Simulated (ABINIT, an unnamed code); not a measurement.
# TaC (Fm-3m): phonons by linear response, part 3 of 4

How does TaC (Fm-3m) vibrate, and is this structure a minimum?

ABINIT 10.8.3; DFT PBE, scalar-relativistic, plane waves, PseudoDojo norm-conserving pseudopotentials.

So far. Step 4 (Ground state): The cell stands at -0.28 GPa: the relaxation ran with a smoothed and higher cutoff, and the difference is a stress of the finite basis. Step 5 (Zone-centre response): The acoustic modes at Γ come out as far as 3.0 cm⁻¹ from zero, where they should vanish, a small numerical error. The relaxed cell has a = 4.475 Å (conventional setting).

The database entry behind the starting cell differs from later determinations by our own check (0.1 to 0.3 % short, probably kX units), so it need not match the best structure at ambient conditions.

## Step 7: Interpolated phonon bands

anaddb transforms the dynamical matrices to force constants and back along the path; points of the mesh come back as solved, but for the sum rule and, in polar crystals, the LO-TO term at Γ; the rest is interpolation.

anaddb.abi

```
ddb_filepath "all_DDB"
output_file "anaddb.abo"
outdata_prefix "anaddb"
ifcflag 1
ngqpt 2 2 2
nqshft 1
q1shft 0.0 0.0 0.0
asr 1
chneut 0
dipdip 0
dipquad 0
quadquad 0
enunit 0
eivec 0
nph1l 62
qph1l 
    0.0 0.0 0.0 1.0
    0.05 0.0 0.05 1.0
    0.1 0.0 0.1 1.0
    0.15 0.0 0.15 1.0
    0.2 0.0 0.2 1.0
    0.25 0.0 0.25 1.0
    0.3 0.0 0.3 1.0
    0.35 0.0 0.35 1.0
    0.4 0.0 0.4 1.0
    0.45 0.0 0.45 1.0
    0.5 0.0 0.5 1.0
    0.5125 0.025 0.5125 1.0
    0.525 0.05 0.525 1.0
    0.5375 0.075 0.5375 1.0
    0.55 0.1 0.55 1.0
    0.5625 0.125 0.5625 1.0
    0.575 0.15 0.575 1.0
    0.5875 0.175 0.5875 1.0
    0.6 0.2 0.6 1.0
    0.6125 0.225 0.6125 1.0
    0.625 0.25 0.625 1.0
    0.375 0.375 0.75 1.0
    0.3375 0.3375 0.675 1.0
    0.3 0.3 0.6 1.0
    0.2625 0.2625 0.525 1.0
    0.225 0.225 0.45 1.0
    0.1875 0.1875 0.375 1.0
    0.15 0.15 0.3 1.0
    0.1125 0.1125 0.225 1.0
    0.075 0.075 0.15 1.0
    0.0375 0.0375 0.075 1.0
    0.0 0.0 0.0 1.0
    0.05 0.05 0.05 1.0
    0.1 0.1 0.1 1.0
    0.15 0.15 0.15 1.0
    0.2 0.2 0.2 1.0
    0.25 0.25 0.25 1.0
    0.3 0.3 0.3 1.0
    0.35 0.35 0.35 1.0
    0.4 0.4 0.4 1.0
    0.45 0.45 0.45 1.0
    0.5 0.5 0.5 1.0
    0.5 0.475 0.525 1.0
    0.5 0.45 0.55 1.0
    0.5 0.425 0.575 1.0
    0.5 0.4 0.6 1.0
    0.5 0.375 0.625 1.0
    0.5 0.35 0.65 1.0
    0.5 0.325 0.675 1.0
    0.5 0.3 0.7 1.0
    0.5 0.275 0.725 1.0
    0.5 0.25 0.75 1.0
    0.5 0.225 0.725 1.0
    0.5 0.2 0.7 1.0
    0.5 0.175 0.675 1.0
    0.5 0.15 0.65 1.0
    0.5 0.125 0.625 1.0
    0.5 0.1 0.6 1.0
    0.5 0.075 0.575 1.0
    0.5 0.05 0.55 1.0
    0.5 0.025 0.525 1.0
    0.5 0.0 0.5 1.0
```

mrgddb.in

```
all_DDB
merged
3
dfpt_gammao_DDB
dfpt_qo_DS1_DDB
dfpt_qo_DS2_DDB
```

Command:

```sh
$ mrgddb < mrgddb.in > mrgddb.log
$ OMP_NUM_THREADS=1 anaddb anaddb.abi > anaddb.log
```

anaddb.abo, the main output file:

```text
[banners, grids, parts of the stress and lines that vanish by symmetry left out]
-outvars_anaddb: echo values of input variables ----------------------

 Flags :
[...]
Phonon wavevector (reduced coordinates) :  0.00000  0.00000  0.00000
 Phonon energies in Hartree :
[...]
Phonon frequencies in cm-1    :
-  0.000000E+00  0.000000E+00  0.000000E+00  5.415264E+02  5.415264E+02
-  5.415264E+02
[...]
Phonon wavevector (reduced coordinates) :  0.05000  0.00000  0.05000
 Phonon energies in Hartree :
[...]
Phonon frequencies in cm-1    :
-  1.696854E+01  1.696854E+01  3.472536E+01  5.443093E+02  5.443093E+02
-  5.445996E+02
[...]
Phonon wavevector (reduced coordinates) :  0.10000  0.00000  0.10000
 Phonon energies in Hartree :
[...]
Phonon frequencies in cm-1    :
-  3.373830E+01  3.373830E+01  6.656124E+01  5.518342E+02  5.518342E+02
-  5.532125E+02
[...]
Phonon wavevector (reduced coordinates) :  0.15000  0.00000  0.15000
 Phonon energies in Hartree :
[...]
Phonon frequencies in cm-1    :
-  5.067085E+01  5.067085E+01  9.375128E+01  5.619283E+02  5.619283E+02
-  5.656277E+02
[...]
Phonon wavevector (reduced coordinates) :  0.20000  0.00000  0.20000
 Phonon energies in Hartree :
[...]
Phonon frequencies in cm-1    :
-  6.840631E+01  6.840631E+01  1.160166E+02  5.718544E+02  5.718544E+02
-  5.793606E+02
  Phonon wavevector (reduced coordinates) :  0.25000  0.00000  0.25000
 Phonon energies in Hartree :
[...]
Phonon frequencies in cm-1    :
-  8.705496E+01  8.705496E+01  1.339994E+02  5.792624E+02  5.792624E+02
-  5.919295E+02
  Phonon wavevector (reduced coordinates) :  0.30000  0.00000  0.30000
 Phonon energies in Hartree :
[...]
Phonon frequencies in cm-1    :
-  1.057752E+02  1.057752E+02  1.484239E+02  5.829216E+02  5.829216E+02
-  6.016313E+02
  Phonon wavevector (reduced coordinates) :  0.35000  0.00000  0.35000
 Phonon energies in Hartree :
[...]
Phonon frequencies in cm-1    :
-  1.229989E+02  1.229989E+02  1.596361E+02  5.830026E+02  5.830026E+02
-  6.079224E+02
  Phonon wavevector (reduced coordinates) :  0.40000  0.00000  0.40000
 Phonon energies in Hartree :
[...]
Phonon frequencies in cm-1    :
-  1.369313E+02  1.369313E+02  1.676588E+02  5.808686E+02  5.808686E+02
-  6.112768E+02
  Phonon wavevector (reduced coordinates) :  0.45000  0.00000  0.45000
 Phonon energies in Hartree :
[...]
Phonon frequencies in cm-1    :
-  1.459976E+02  1.459976E+02  1.724515E+02  5.784554E+02  5.784554E+02
-  6.126811E+02
  Phonon wavevector (reduced coordinates) :  0.50000  0.00000  0.50000
 Phonon energies in Hartree :
[...]
Phonon frequencies in cm-1    :
-  1.491427E+02  1.491427E+02  1.740391E+02  5.774321E+02  5.774321E+02
-  6.130313E+02
  Phonon wavevector (reduced coordinates) :  0.51250  0.02500  0.51250
 Phonon energies in Hartree :
[...]
Phonon frequencies in cm-1    :
-  1.490230E+02  1.491507E+02  1.737838E+02  5.775955E+02  5.778294E+02
-  6.131643E+02
  Phonon wavevector (reduced coordinates) :  0.52500  0.05000  0.52500
 Phonon energies in Hartree :
[...]
Phonon frequencies in cm-1    :
-  1.486637E+02  1.491705E+02  1.730202E+02  5.780806E+02  5.790095E+02
-  6.135578E+02
  Phonon wavevector (reduced coordinates) :  0.53750  0.07500  0.53750
 Phonon energies in Hartree :
[...]
Phonon frequencies in cm-1    :
-  1.480645E+02  1.491896E+02  1.717551E+02  5.788719E+02  5.809371E+02
-  6.141952E+02
[...]
Phonon wavevector (reduced coordinates) :  0.50000  0.47500  0.52500
 Phonon energies in Hartree :
[...]
Phonon frequencies in cm-1    :
-  8.402749E+01  8.427719E+01  1.234188E+02  6.132918E+02  6.139305E+02
-  6.650266E+02
  Phonon wavevector (reduced coordinates) :  0.50000  0.45000  0.55000
 Phonon energies in Hartree :
[...]
Phonon frequencies in cm-1    :
-  8.942897E+01  9.031433E+01  1.257704E+02  6.115328E+02  6.140110E+02
-  6.618208E+02
  Phonon wavevector (reduced coordinates) :  0.50000  0.42500  0.57500
 Phonon energies in Hartree :
[...]
Phonon frequencies in cm-1    :
-  9.728670E+01  9.894775E+01  1.293110E+02  6.088423E+02  6.141377E+02
-  6.567474E+02
  Phonon wavevector (reduced coordinates) :  0.50000  0.40000  0.60000
 Phonon energies in Hartree :
[...]
Phonon frequencies in cm-1    :
-  1.064454E+02  1.087916E+02  1.335633E+02  6.055555E+02  6.142998E+02
-  6.501968E+02
  Phonon wavevector (reduced coordinates) :  0.50000  0.37500  0.62500
 Phonon energies in Hartree :
[...]
Phonon frequencies in cm-1    :
-  1.158895E+02  1.186729E+02  1.379966E+02  6.020878E+02  6.144826E+02
-  6.426880E+02
  Phonon wavevector (reduced coordinates) :  0.50000  0.35000  0.65000
 Phonon energies in Hartree :
[...]
Phonon frequencies in cm-1    :
-  1.248281E+02  1.277084E+02  1.420946E+02  5.988793E+02  6.146687E+02
-  6.348441E+02
[...]
Phonon wavevector (reduced coordinates) :  0.50000  0.02500  0.52500
 Phonon energies in Hartree :
[...]
Phonon frequencies in cm-1    :
-  1.489134E+02  1.491508E+02  1.735308E+02  5.778254E+02  5.781551E+02
-  6.132947E+02
  Phonon wavevector (reduced coordinates) :  0.50000  0.00000  0.50000
 Phonon energies in Hartree :
[...]
Phonon frequencies in cm-1    :
-  1.491427E+02  1.491427E+02  1.740391E+02  5.774321E+02  5.774321E+02
-  6.130313E+02
-
```

Read from the output:

```yaml
lowest_frequency_on_the_path: 0 cm⁻¹
```

Anaddb. Phonon branches along the path, in cm⁻¹:

```csv
point,branch 1,branch 2,branch 3,branch 4,branch 5,branch 6
Γ,0,0,0,542,542,542
X,149,149,174,577,577,613
U,137,148,150,590,608,622
jump to K,137,148,150,590,608,622
Γ,0,0,0,542,542,542
L,82,82,123,614,614,666
W,146,146,148,594,615,615
X,149,149,174,577,577,613
```

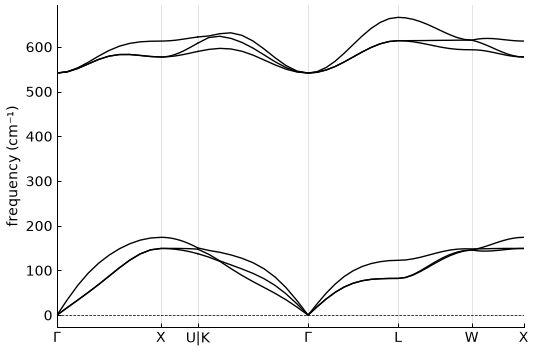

Phonon branches along the path.

All branches are real along the path.

## Step 8: Sums over the zone

Sums over the zone need many more wavevectors than were solved, so the interpolation is sampled on a dense mesh.

anaddb.abi

```
ddb_filepath "all_DDB"
output_file "anaddb.abo"
outdata_prefix "anaddb"
ifcflag 1
ngqpt 2 2 2
nqshft 1
q1shft 0.0 0.0 0.0
asr 1
chneut 0
dipdip 0
dipquad 0
quadquad 0
prtdos 2
ng2qpt 17 17 17
dosdeltae 4.5563e-06
ntemper 11
temperinc 100.0
tempermin 0.0
```

Command:

```sh
$ OMP_NUM_THREADS=1 anaddb anaddb.abi > anaddb.log
```

anaddb.abo, the main output file:

```text
-outvars_anaddb: echo values of input variables ----------------------

 Flags :
     ifcflag         1
 Miscellaneous information :
         asr         1
      chneut         0
 Interatomic Force Constants Inputs :
      dipdip         0
     dipquad         0
    quadquad         0
      ifcana         0
      ifcout         0
 Description of grid 1 :
        brav         1
       ngqpt         2         2         2
      nqshft         1
      q1shft
                     0.00000000E+00  0.00000000E+00  0.00000000E+00
 Phonon DOS information :
   dosdeltae  4.55630000E-06
    dossmear  4.55633525E-06
 Description of grid 2 (Fourier interp. or BZ sampling):
      ng2qpt        17        17        17
      ngrids         4
      q2shft         0.00000000E+00  0.00000000E+00  0.00000000E+00

================================================================================

 read the DDB information and perform some checks

  ==== Info on the Cryst% object ====
 Real(R)+Recip(G) space primitive vectors, cartesian coordinates (Bohr,Bohr^-1):
 R(1)=  0.0000000  4.2282406  4.2282406  G(1)= -0.1182525  0.1182525  0.1182525
 R(2)=  4.2282406  0.0000000  4.2282406  G(2)=  0.1182525 -0.1182525  0.1182525
 R(3)=  4.2282406  4.2282406  0.0000000  G(3)=  0.1182525  0.1182525 -0.1182525
 Unit cell volume ucvol=  1.5118512E+02 bohr^3
 Angles (23,13,12)=  6.00000000E+01  6.00000000E+01  6.00000000E+01 degrees
 Time-reversal symmetry is present
 Reduced atomic positions [iatom, xred, symbol]:
    1)    0.0000000  0.0000000  0.0000000  Ta
    2)    0.5000000  0.5000000  0.5000000   C

 DDB file with 3 blocks has been read.

================================================================================

 Calculation of the interatomic forces

       Homogeneous q point set in the B.Z.
 Grid q points  :        8
  1)   0.00000000E+00  0.00000000E+00  0.00000000E+00
  2)   5.00000000E-01  0.00000000E+00  0.00000000E+00
  3)   0.00000000E+00  5.00000000E-01  0.00000000E+00
  4)   5.00000000E-01  5.00000000E-01  0.00000000E+00
  5)   0.00000000E+00  0.00000000E+00  5.00000000E-01
  6)   5.00000000E-01  0.00000000E+00  5.00000000E-01
  7)   0.00000000E+00  5.00000000E-01  5.00000000E-01
  8)   5.00000000E-01  5.00000000E-01  5.00000000E-01

 The interatomic forces have been obtained

================================================================================

 Calculation of phonon density of states

 Average speed of sound partial sums:     0.1282287460E-02 (at units)
-                                   =           2.8052 [km/s]

 Debye frequency from partial sums:     0.9382085115E-03 (Ha)
-                                 =     0.6173115457E+01 (THz)
-Debye temperature from partial sums:     0.2962628160E+03 (K)

 Average speed of sound:     0.1597931976E-02 (at units)
-                      =           3.4958 [km/s]

 Debye frequency from DOS:     0.1169155457E-02 (Ha)
-                        =     0.7692673359E+01 (THz)
-Debye temperature from DOS:     0.3691900933E+03 (K)

-
```

Numbers from this step:

* share of modes beyond 3i cm⁻¹ on the dense interpolated mesh: 0

The phonon density of states has structure finer than the step of the table below, so its rows give means over 50 cm⁻¹, whole bins alone (the curve runs from -30 to 694 cm⁻¹). Peaks (cm⁻¹: height): 142.0: 0.0554, 594.0: 0.0717, 614.0: 0.0696.

Tetrahedra. The phonon density of states by wavenumber; means over each step:

| wavenumber (cm⁻¹) | phonon density of states (1/cm⁻¹/cell) |
| --- | --- |
| 0 | 6.6e-5 |
| 50 | 0.00418 |
| 100 | 0.0271 |
| 150 | 0.0286 |
| 200 | 1.6e-5 |
| 250 | 0 |
| 300 | 0 |
| 350 | 0 |
| 400 | 0 |
| 450 | 0 |
| 500 | 0 |
| 550 | 0.00370 |
| 600 | 0.0464 |
| 650 | 0.00999 |

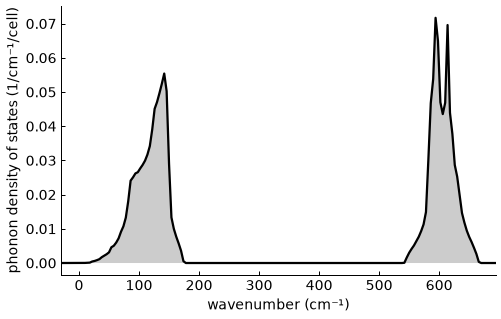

Phonon density of states, plotted against wavenumber.

(Part 3 of 4 ends here.)

[Host names and launcher messages were left out of these logs when they were recorded.]

[Logs are printed without paths, hosts, clocks, repeated set-up lines and the standing remarks that a program may print on its own settings, such as how far it seeks lower states.]

[Hosts, paths, dates, database ids (printed as entryN), source tags and the programs' standing remarks are cut or masked in the printed files.]
